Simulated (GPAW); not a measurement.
Two runs on KF (Carobbiite).

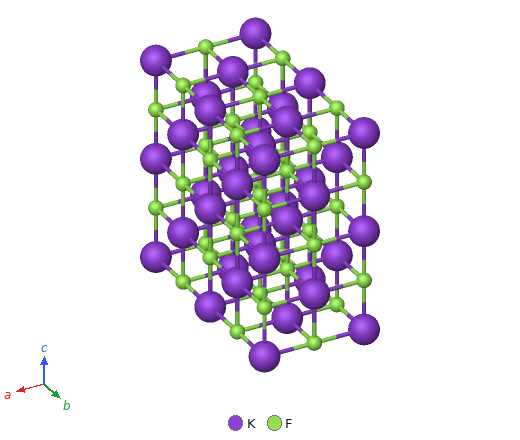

The structure (potassium purple, fluorine green). 1×2×2 conventional cells are drawn. Some periodic images of atoms are drawn too.

```
K F
1.0
     0.00000    2.67185    2.67185
     2.67185    0.00000    2.67185
     2.67185    2.67185    0.00000
K F
1 1
Direct
  0.00000 0.00000 0.00000
  0.50000 0.50000 0.50000
```

The cell and positions come from the Crystallography Open Database and are kept as given unless a step says otherwise.

The first (GPAW, G0W0 on PBE, PAW, 6×6×6 mesh, 200 bands, screening to 175 eV, Godby-Needs plasmon pole) moved the gap on the mesh from 6.18 eV to 9.61 eV.

Q: What gap does the second give (GPAW, G0W0 on PBE, PAW, 6×6×6 mesh, 200 bands, screening to 175 eV, full frequency, Hilbert transform)?

9.72 eV, that is +0.11 eV from the first. The treatment of frequency matters here.

These stock PAW sets were not made for GW.

In the G0W0 run levels were corrected at 1 k point alone, so a gap called «on the mesh» is the least over those, and an edge elsewhere would be missed.

Wall times in the study that this comes from, which may hold more runs than are used here (GPAW, PBE, KF, 2 atoms, k-mesh 6×6×6, cutoff 600 eV), all on 4 MPI ranks of Arm Neoverse V1, shared host:

| run | bands | screening cutoff | frequencies | wall time |
| --- | --- | --- | --- | --- |
| states at fixed density | 210 | – | – | 15 s |
| G0W0 | 200 | 175 eV | plasmon pole | 3.9 min |
| G0W0 | 200 | 175 eV | full frequency | 5.4 min |

Each time is that of one step. Some steps read the files of earlier runs, which need not all be listed here.

[Paths, hosts, dates, memory and timing lines, banners, echoed tables and standing remarks are left out of the program output.]

[Logs are printed without paths, hosts, clocks, repeated set-up lines and the standing remarks that a program may print on its own settings, such as how far it seeks lower states.]

[Runs of the session that timed out or met a known fault of the program may be left out.]

[Hosts, paths, dates, database ids (printed as entryN), source tags and the programs' standing remarks are cut or masked in the printed files.]
